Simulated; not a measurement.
System: YCrB4 (Pbam).

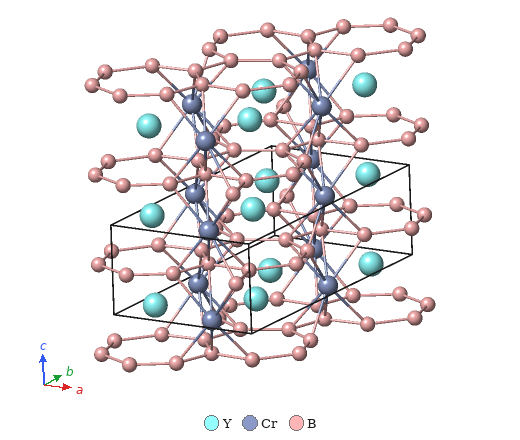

The structure (yttrium teal, chromium light blue, boron pink). 1×1×2 cells are drawn. Some periodic images of atoms are drawn too.

Symmetry: Pbam, No. 55, orthorhombic system. The conventional cell has a = 5.972 Å, b = 11.460 Å, c = 3.461 Å, α = 90.00°, β = 90.00°, γ = 90.00°. Y has 14 B at 2.62 to 2.76 Å nearest. Cr has 10 B at 2.25 to 2.33 Å and 1 Cr at 2.30 Å nearest. B has 3 B at 1.80 to 1.86 Å and 2 Cr at 2.31 Å and 4 Y at 2.72 to 2.74 Å nearest. B has 3 B at 1.74 to 1.86 Å and 2 Cr at 2.33 Å and 4 Y at 2.66 to 2.76 Å nearest. Nearest to B lie 3 B at 1.71 to 1.74 Å and 4 Cr at 2.25 Å and 2 Y at 2.62 Å. Nearest to B lie 3 B at 1.74 to 1.82 Å and 2 Cr at 2.31 Å and 4 Y at 2.70 to 2.72 Å. Farther neighbours are not listed.

```xyz
24
Lattice="5.9720 0.0000 0.0000 0.0000 11.4600 0.0000 0.0000 0.0000 3.4610" Properties=species:S:1:pos:R:3 pbc="T T T"
Y     0.7412    1.7232    0.0000
Y     5.2308    9.7368    0.0000
Y     3.7272    4.0068    0.0000
Y     2.2448    7.4532    0.0000
Cr    0.7174    4.8336    0.0000
Cr    5.2546    6.6264    0.0000
Cr    3.7034    0.8964    0.0000
Cr    2.2686   10.5636    0.0000
B     1.6655    3.6290    1.7305
B     4.3065    7.8310    1.7305
B     4.6515    2.1010    1.7305
B     1.3205    9.3590    1.7305
B     2.8403    2.1914    1.7305
B     3.1317    9.2686    1.7305
B     5.8263    3.5386    1.7305
B     0.1457    7.9214    1.7305
B     2.3153    0.5334    1.7305
B     3.6567   10.9266    1.7305
B     5.3013    5.1966    1.7305
B     0.6707    6.2634    1.7305
B     2.1568    5.3571    1.7305
B     3.8152    6.1029    1.7305
B     5.1428    0.3729    1.7305
B     0.8292   11.0871    1.7305
```

Geometry: measured cell, ions relaxed with LDA. The runs that relaxed it are not among those shown. PAW set soft_2, made with PBE.

Gaps computed with an electronic-structure code without a self-energy: LDA 0.17 eV, LDA+SOC 0.17 eV, HSE06 0.60 eV and PBE0 1.25 eV. The mean ε∞ by LDA perturbation theory is 43.95.

Question: What gap should G0W0 on LDA give (2×2×4 mesh, 988 empty bands, screening to 150 eV, default PAW files)?

About 0.34 eV: on its mesh the run moves the gap from 0.29 eV by +0.05 eV. Among the scalar-relativistic levels given, LDA is nearest (−0.17 eV). One-shot corrections scale roughly with one over ε∞, here 0.02. Bands and cutoff are finite, so the gap is not at the basis limit. The miss can reach some tenths of an eV and take either sign; the mesh is an error of its own. The 2×2×4 mesh is coarse for this cell (its supercell is 12 Å along the shortest edge). The RPA ε∞ on it, from the LDA start, is 40.39, 41.49 and 46.89; such meshes misread the long-range screening, most where the gap is narrow. The RPA ε∞ on this mesh reaches over 25; with a narrow direct gap a coarse mesh can overstate it, and the correction is then too small. The runs have no spin polarisation. For a closed low-spin shell that is the natural state; where a d or f shell is open it is a constraint, and the gap is then not the crystal's own. With d states at the gap, one-shot GW leans hard on its start. The many-body steps are scalar-relativistic: spin-orbit coupling is not in them.

Wall times in the study that this comes from, which may hold more runs than are used here (YCrB4, 24 atoms, cutoff 420 eV), all on 1 × NVIDIA H100 80GB HBM3 (shared by up to 6 runs) with 2 threads of AMD EPYC 7R13 (Zen 3), shared host:

| run | level | k-mesh | empty bands | screening cutoff | frequencies | wall time |
| --- | --- | --- | --- | --- | --- | --- |
| SCF and bands | LDA | 4×2×6 | – | – | – | 29 s |
| G0W0 | LDA | 2×2×4 | 988 | 150 eV | contour deformation | 2.2 min |
| SCF and bands | HSE06 | 4×2×4 | – | – | – | 2.9 min |
| SCF and bands | LDA, spin-orbit | 4×2×6 | – | – | – | 28 s |
| dielectric response | LDA | 4×2×6 | – | – | – | 2.2 min |
| SCF and bands | PBE0 | 4×2×4 | – | – | – | 2.8 min |

[Paths, hosts, dates, memory and timing lines, banners, echoed tables and standing remarks are left out of the program output.]

[Logs are printed without paths, hosts, clocks, repeated set-up lines and the standing remarks that a program may print on its own settings, such as how far it seeks lower states.]

[Runs of the session that timed out or met a known fault of the program may be left out.]

[Cells called generated may have been cut or substituted from an entry of the Crystallography Open Database or the Materials Project.]

[Hosts, paths, dates, database ids (printed as entryN), source tags and the programs' standing remarks are cut or masked in the printed files.]
